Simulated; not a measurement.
**What a change does: single-point calculation on MgI₂**

System: MgI₂ (3 atoms in the cell).
Method of run A: DFT PBE, scalar-relativistic, plane waves, PAW, no spin polarisation.

The structure derives from an entry of the Crystallography Open Database. Text and figures count atoms from 1; the logs count them from 0 in places.

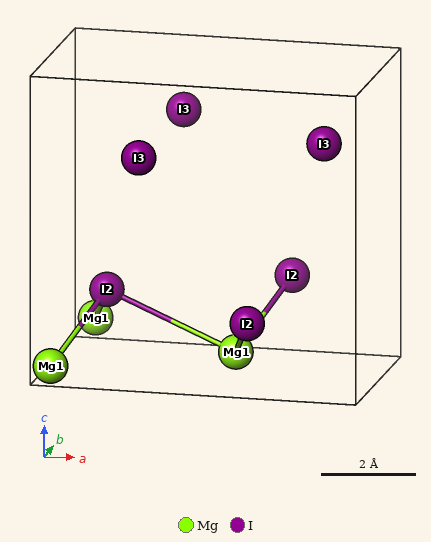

**Figure 1.** The structure (ball-and-stick view of the cell 2 times as large as that of the calculation, set on its symmetry axes, seen slightly off an axis; atoms are numbered from 1 in the order of the input). An atom can appear more than once, as a periodic image.

### Input file, run A
```yaml
crystal:
  lattice:
    - [4.1537001214, 0.0, 0.0]
    - [-2.0768500607, 3.5972098248, 0.0]
    - [0.0, 0.0, 6.862]
  atoms:
    - { symbol: Mg, position: [-0.0625484781, -0.1250969562, -0.0655785485] }
    - { symbol: I, position: [0.3333333333, 0.6666666667, 0.75763] }
    - { symbol: I, position: [0.6666666667, 0.3333333333, 0.24237] }
basis:
  ecutwfc: 420
kpoints:
  mp_grid: { grid: [6, 6, 4] }
hamiltonian:
  xc: pbe
scf:
  occupations: { method: gaussian, width: 0.05 }
output:
  forces: true
  stress: true
  eigenvalues: true
```

Launched with:
```bash
dft run input.yaml --threads 1 --pin off --max-ram 2560MiB --backend cpu --events-out ev --progress --plain --runs-dir out
```

Hardware: 1 thread of Arm Neoverse V2, 24 GiB of memory available, shared host.

### Output, shortened to warnings, some set-up lines, iterations and results (run A)
```
Basis set: ecut = 420 eV, 1973 PW (Γ), exchange–correlation on 60×60×96 points (8 copies of the dense FFT grid, shifted against one another)
Symmetry: 2 space group operations
k-points: 47 of 144 (time reversal used)
Initial density: superposition of atomic densities (neutral atoms: chi_scale 0, normalization atom), corrected by the library's trained network
[...]
SCF iter   1: F=—  HF=-16951.909655 eV  |F-HF|=—  |Δ(HF+E_count)|=         —  Δρ=1.08e-3  dr2=2.09e-3  ethr=1.77e-3  ⟨swp⟩=8.6  Hψ=6543  notcnv=0
SCF iter   2: F=—  HF=-16951.908796 eV  |F-HF|=—  |Δ(HF+E_count)|=   8.59e-4  Δρ=5.74e-4  dr2=4.87e-4  ethr=4.76e-6  ⟨swp⟩=2.0  Hψ=2631  notcnv=0  defer=10
SCF iter   3: F=—  HF=-16951.908775 eV  |F-HF|=—  |Δ(HF+E_count)|=   2.15e-5  Δρ=3.20e-4  dr2=1.32e-4  ethr=1.11e-6  ⟨swp⟩=2.8  Hψ=2241  notcnv=0
SCF iter   4: F=—  HF=-16951.908848 eV  |F-HF|=—  |Δ(HF+E_count)|=   7.30e-5  Δρ=7.35e-5  dr2=9.29e-6  ethr=3.00e-7  ⟨swp⟩=2.8  Hψ=2124  notcnv=0
SCF iter   5: F=—  HF=-16951.908852 eV  |F-HF|=—  |Δ(HF+E_count)|=   4.57e-6  Δρ=2.95e-5  dr2=1.69e-6  ethr=2.11e-8  ⟨swp⟩=2.2  Hψ=1831  notcnv=0
SCF iter   6: F=—  HF=-16951.908853 eV  |F-HF|=—  |Δ(HF+E_count)|=   2.63e-7  Δρ=1.10e-5  dr2=1.43e-7  ethr=3.84e-9  ⟨swp⟩=3.0  Hψ=2248  notcnv=0
SCF iter   7: F=-16951.908853 eV  HF=-16951.908852 eV  |F-HF|=1.18e-9  |Δ(HF+E_count)|=   6.04e-9  Δρ=2.37e-6  dr2=1.12e-8  ethr=2.27e-10  ⟨swp⟩=7.3  Hψ=5111  notcnv=0
SCF 1 converged in 7 iterations: F = -16951.908853 eV  dr2 = 1.12e-8
SCF converged after 7 iterations
Free energy (F): -16951.908853 eV
Harris-Foulkes:  -16951.908852 eV  (|F-HF|=1.18e-9)
Internal energy: -16951.908853 eV  (E = F + TS)
E sigma→0 (E₀):  -16951.908853 eV
Fermi energy:    7.001512 eV
--- Per-component energies (eV) ---
  E_band       = -1127.673565
  E_kinetic    = 455.650255
  E_local      = -5895.628381  (includes V_loc(G=0)·N_el)
  E_nonlocal   = -85.130503
  E_hartree    = 2778.109984
  E_xc         = -285.904640
  E_vxc        = -295.676027  (∫ρ·V_xc dr)
  E_paw        = -9926.068385  (= ΣΔE_a)
  E_vpaw       = -863.107430  (= ΣTr[D̂ρ^β])
  E_aug_tail   = -0.000014  (compensation charges beyond the density's cutoff)
  E_ewald      = -3992.937169
  E_smearing   = -0.000000  (= −TS)
  E_closure    = -0.000000  (closes the sum)
  Σ components = -16951.908853   (vs F -16951.908853, Δ=0.00e0)
--- Forces (eV/Å), atoms counted from 1 ---
  atom   1  Mg     0.00000000     1.16630228     2.84155174
  atom   2  I      0.00000000    -1.07799288    -2.14476784
  atom   3  I      0.00000000    -0.08829122    -0.69674142
  max |Σ_I F_I| component: 4.25e-5 eV/Å
--- Stress (GPa, compression-positive) ---
        9.466292       0.000000       0.000000
        0.000000       2.046544       1.757424
        0.000000       1.757424       2.486941
  P = ⅓ Tr σ = 4.6666 GPa (46.666 kbar)
```

Run B used a changed input.

### The two runs side by side

| quantity | run A | run B |
| --- | --- | --- |
| outcome | converged | converged |
| free energy per atom (eV) | −5650.6363 | −5650.8336 |
| gap on the mesh (eV) | 2.31 | 3.49 |
| pressure (GPa) | 4.67 | 3.20 |
| largest force (eV/Å) | 3.072 | 1.387 |
| SCF iterations | 7 | 7 |
| irreducible k-points | 47 | 47 |
| plane waves at Γ | 1973 | 1973 |
| wall time (shared host) | 8.7 s | 8.9 s |

What was changed in the input?

The change (lines with − go, lines with + come):
```diff
-    - { symbol: Mg, position: [-0.0625484781, -0.1250969562, -0.0655785485] }
+    - { symbol: Mg, position: [-0.0625484781, -0.1250969562, 0.0] }
```

With the same functional and potentials, run B lies 197.3 meV per atom lower. The gap on the mesh goes from 2.31 to 3.49 eV. The pressure goes from 4.67 to 3.20 GPa. The largest force goes from 3.072 to 1.387 eV/Å. The number of SCF iterations is the same.

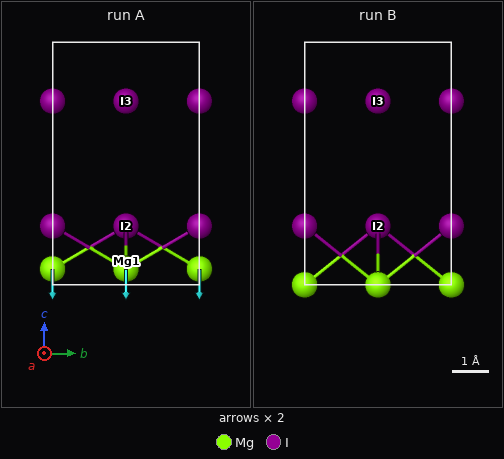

**Figure 2.** The two input geometries at one scale (ball-and-stick view of the cell 2 times as large as that of the calculation, set on its symmetry axes, along the a axis). The teal arrows on the first give the shifts of the atoms relative to the cell, magnified 2 times. Mg1 moves most: 0.45 Å. I stays in place. The lattice vectors keep their values. Among the contacts that change: Mg1–I3 2.874 → 2.562 Å, Mg1–I2 2.519 → 2.764 Å.

### Output, shortened to warnings, some set-up lines, iterations and results (run B)
```
Basis set: ecut = 420 eV, 1973 PW (Γ), exchange–correlation on 60×60×96 points (8 copies of the dense FFT grid, shifted against one another)
Symmetry: 2 space group operations
k-points: 47 of 144 (time reversal used)
Initial density: superposition of atomic densities (neutral atoms: chi_scale 0, normalization atom), corrected by the library's trained network
[...]
SCF iter   1: F=—  HF=-16952.501842 eV  |F-HF|=—  |Δ(HF+E_count)|=         —  Δρ=7.54e-4  dr2=4.74e-4  ethr=1.77e-3  ⟨swp⟩=7.7  Hψ=6278  notcnv=0
SCF iter   2: F=—  HF=-16952.500883 eV  |F-HF|=—  |Δ(HF+E_count)|=   9.59e-4  Δρ=4.88e-4  dr2=4.59e-4  ethr=1.08e-6  ⟨swp⟩=3.0  Hψ=2828  notcnv=0  defer=4
SCF iter   3: F=—  HF=-16952.500824 eV  |F-HF|=—  |Δ(HF+E_count)|=   5.87e-5  Δρ=2.83e-4  dr2=1.19e-4  ethr=1.04e-6  ⟨swp⟩=2.4  Hψ=2001  notcnv=0
SCF iter   4: F=—  HF=-16952.500862 eV  |F-HF|=—  |Δ(HF+E_count)|=   3.79e-5  Δρ=7.33e-5  dr2=8.60e-6  ethr=2.71e-7  ⟨swp⟩=3.1  Hψ=2629  notcnv=0
SCF iter   5: F=—  HF=-16952.500860 eV  |F-HF|=—  |Δ(HF+E_count)|=   1.94e-6  Δρ=3.76e-5  dr2=3.03e-6  ethr=1.95e-8  ⟨swp⟩=3.0  Hψ=2322  notcnv=0
SCF iter   6: F=—  HF=-16952.500860 eV  |F-HF|=—  |Δ(HF+E_count)|=   3.60e-7  Δρ=1.36e-5  dr2=3.08e-7  ethr=6.88e-9  ⟨swp⟩=2.9  Hψ=2189  notcnv=0
SCF iter   7: F=-16952.500860 eV  HF=-16952.500860 eV  |F-HF|=2.57e-8  |Δ(HF+E_count)|=   4.64e-8  Δρ=4.05e-6  dr2=3.67e-8  ethr=2.27e-10  ⟨swp⟩=6.9  Hψ=5003  notcnv=0
SCF 1 converged in 7 iterations: F = -16952.500860 eV  dr2 = 3.67e-8
SCF converged after 7 iterations
Free energy (F): -16952.500860 eV
Harris-Foulkes:  -16952.500860 eV  (|F-HF|=2.57e-8)
Internal energy: -16952.500860 eV  (E = F + TS)
E sigma→0 (E₀):  -16952.500860 eV
Fermi energy:    6.693541 eV
--- Per-component energies (eV) ---
  E_band       = -1124.067667
  E_kinetic    = 455.064212
  E_local      = -5868.308207  (includes V_loc(G=0)·N_el)
  E_nonlocal   = -85.331534
  E_hartree    = 2766.658179
  E_xc         = -285.741454
  E_vxc        = -295.454786  (∫ρ·V_xc dr)
  E_paw        = -9926.143043  (= ΣΔE_a)
  E_vpaw       = -863.347153  (= ΣTr[D̂ρ^β])
  E_aug_tail   = -0.000015  (compensation charges beyond the density's cutoff)
  E_ewald      = -4008.698998
  E_smearing   = -0.000000  (= −TS)
  E_closure    = -0.000000  (closes the sum)
  Σ components = -16952.500860   (vs F -16952.500860, Δ=0.00e0)
--- Forces (eV/Å), atoms counted from 1 ---
  atom   1  Mg     0.00000000     1.33776561    -0.36476256
  atom   2  I      0.00000000    -0.26819050    -0.34632311
  atom   3  I      0.00000000    -1.06954201     0.71107583
  max |Σ_I F_I| component: 3.31e-5 eV/Å
--- Stress (GPa, compression-positive) ---
        2.052625       0.000000       0.000000
        0.000000       3.556148      -2.087181
        0.000000      -2.087181       3.980468
  P = ⅓ Tr σ = 3.1964 GPa (31.964 kbar)
```
